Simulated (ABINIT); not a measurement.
System: TiW, space group Cmmm (No. 65).

Input file:
```
# Datasets: one volume each
ndtset 7
getwfk -1
scalecart1 3*0.9795861087
scalecart2 3*0.9864848297
scalecart3 3*0.9932883884
scalecart4 3*1.0000000000
scalecart5 3*1.0066227096
scalecart6 3*1.0131594038
scalecart7 3*1.0196128224

# Pseudopotentials
pp_dirpath "./"
pseudos "W.upf, Ti.upf"

# Structure
acell 3*1.0
rprim
     3.0117041837    -4.2606414113     0.0000000000
     3.0117041837     4.2606414113     0.0000000000
     0.0000000000     0.0000000000     8.4435170490
ntypat 2
znucl 74 22
natom 2
typat 1 2
xred
     0.5000000000     0.5000000000     0.5000000000
     0.0000000000     0.0000000000     0.0000000000
chkprim 0
chksymtnons 0
tolsym 1.0e-6

# Plane-wave basis
ecut 42.0

# k points
kptopt 1
ngkpt 10 10 6
nshiftk 1
shiftk 0.0 0.0 0.0

# Exchange and correlation
ixc -116133

# Bands and occupations
nband 17
occopt 3
tsmear 0.05 eV

# SCF cycle
nstep 100
tolvrs 1.0e-10

# Output
iomode 3
prtwf 1
prtden 0
prteig 0
prtebands 0
enunit 2
```

Launched with:
```bash
abinit run.abi > log 2>&1
```

Calculation (ABINIT 10.8.3): plane-wave DFT, no spin polarisation; energies at scaled volumes of the given cell, shape and fractions fixed, counted from the fit's minimum, third-order Birch-Murnaghan fit. Level: PBEsol.

```json
{"setting": "k mesh", "value": "10×10×6"}
{"setting": "occupations", "value": "Fermi–Dirac"}
{"setting": "smearing width", "value": "0.05 eV"}
{"setting": "potentials", "value": "PseudoDojo NC SR PBEsol v0.4.1 standard"}
{"setting": "wave cutoff", "value": "1143 eV"}
```

Predict the energy against volume. The volume takes the values 15.09, 15.41, 15.73, 16.06, 16.38, 16.70, 17.02 Å³/atom.

A third-order Birch–Murnaghan fit gives V0 = 15.65 Å³/atom, B0 = 209 GPa and B′ = 3.8. The energy is 13.74 meV/atom at volume 15.09 Å³/atom and 68.29 meV/atom at 17.02 Å³/atom; the lowest computed point is at volume 15.73 Å³/atom (0.29 meV/atom).

```json
{"volume (Å³/atom)": "15.09", "energy (meV/atom)": "13.74"}
{"volume (Å³/atom)": "15.41", "energy (meV/atom)": "2.40"}
{"volume (Å³/atom)": "15.73", "energy (meV/atom)": "0.29"}
{"volume (Å³/atom)": "16.06", "energy (meV/atom)": "6.57"}
{"volume (Å³/atom)": "16.38", "energy (meV/atom)": "20.46"}
{"volume (Å³/atom)": "16.70", "energy (meV/atom)": "41.25"}
{"volume (Å³/atom)": "17.02", "energy (meV/atom)": "68.29"}
```

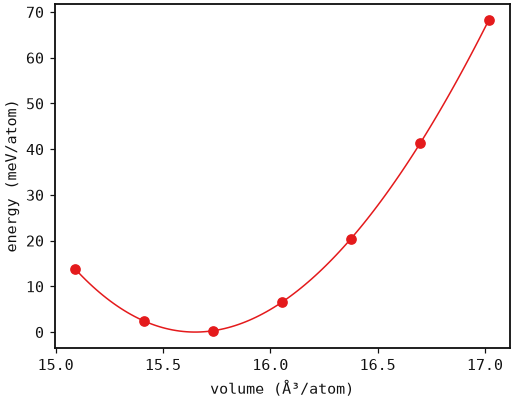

Caveats: pressures at fixed basis lie under the slope of the energies; shape and atomic fractions are frozen while scaling, which makes layered, chain and framework solids too stiff.

Cost: the PBEsol equation of state behind this (2 atoms in its input) needed 18 min of wall time on one thread of Intel Xeon 6975P-C (Granite Rapids). The host was shared with other jobs, which can slow a run.
